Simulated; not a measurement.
# Reflection and absorption of GeSe

GeSe, orthorhombic, space group Pnma (No. 62), with a = 10.790 Å, b = 3.820 Å and c = 4.380 Å. The response was computed with r²SCAN, from independent transitions between the bands, on a mesh of 2 × 6 × 6 k-points, with Gaussian lines of 0.25 eV full width. The curves follow from the dielectric function for the field along the crystal's 10.79 Å period.

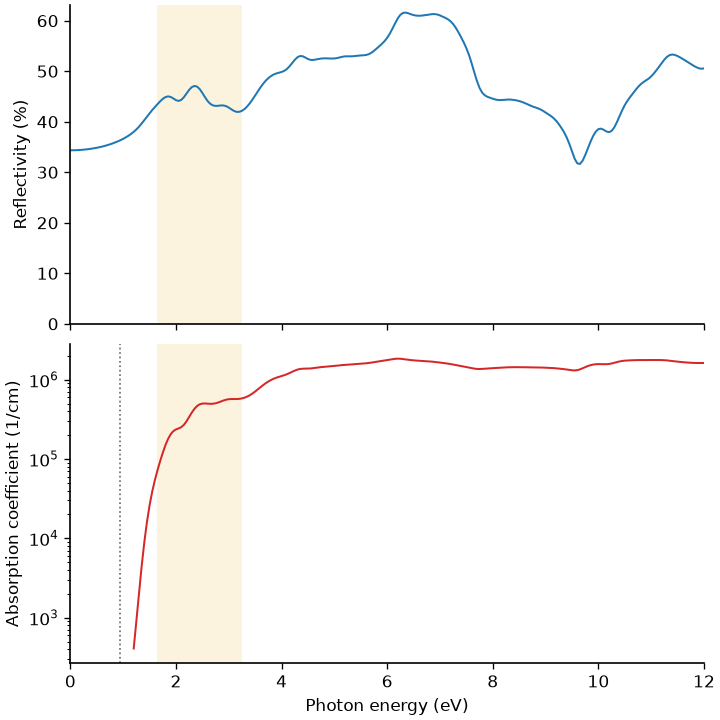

At normal incidence a surface in air reflects 34.3 % of light far below the gap, as long as the ions hold still. The dotted line marks the smallest vertical gap on the mesh, 0.94 eV. The absorption curve is drawn from 1.2 eV on, since nearer the gap the width of the lines shapes it. At 2.0 eV the coefficient is 240000 per cm, so the intensity falls to 1/e within 42.4 nm. Visible light is shaded.

Small bumps, above all near the onset, can be left over from the k-mesh. Local fields are left out. r²SCAN as a rule gives too small a gap, so direct absorption probably starts at a higher energy in the real crystal.

The run (SCF and optical response, r2SCAN, GeSe, 8 atoms, k-mesh 2×6×5, cutoff 500 eV, dense mesh 2×6×6) took 6.2 min on 4 threads of AMD EPYC 7R43 (Zen 3), shared host.
